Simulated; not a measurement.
ThSiOs₂C: space group Cmcm (No. 63), a = 3.952 Å, b = 11.157 Å, c = 7.129 Å, α = 90.00°, β = 90.00°, γ = 90.00°. Origin: the end point of a relaxation at fixed volume with the program, DFT PBEsol, scalar-relativistic, plane waves, PAW. Forms under 0.4 % of the area are left out.

Q: What shape follows from the Bravais–Friedel–Donnay–Harker rule?

A: The forms computed, by share of the surface:

```json
{"form": "{021}", "faces": "4", "d (Å)": "4.393", "share of area (%)": "28.1"}
{"form": "{020}", "faces": "2", "d (Å)": "5.579", "share of area (%)": "24.2"}
{"form": "{110}", "faces": "4", "d (Å)": "3.726", "share of area (%)": "20.8"}
{"form": "{111}", "faces": "8", "d (Å)": "3.302", "share of area (%)": "16.3"}
{"form": "{002}", "faces": "2", "d (Å)": "3.565", "share of area (%)": "10.6"}
```

Widths along a, b and c stand as 1.00 : 0.63 : 0.99.

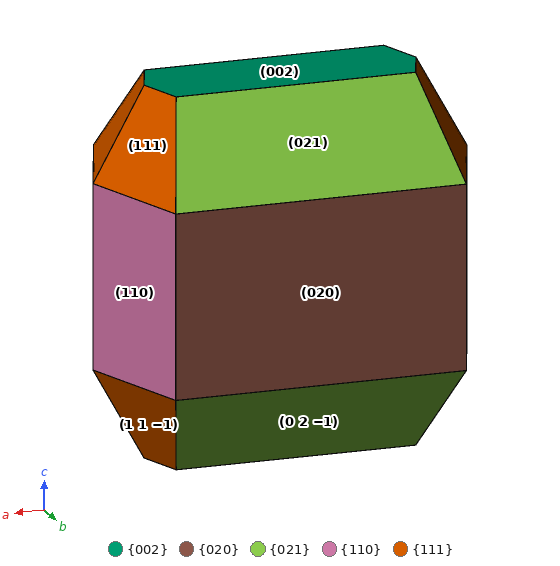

The computed shape, faces indexed. The rule is geometric and ignores bonding and growth conditions.

Cost: the PBEsol fixed-volume relaxation behind this (10 atoms in its input) took 14 s on 8 threads of Intel Xeon 6975P-C (Granite Rapids), with a peak memory of 1.1 GiB. The host was shared, and the program was a development build.
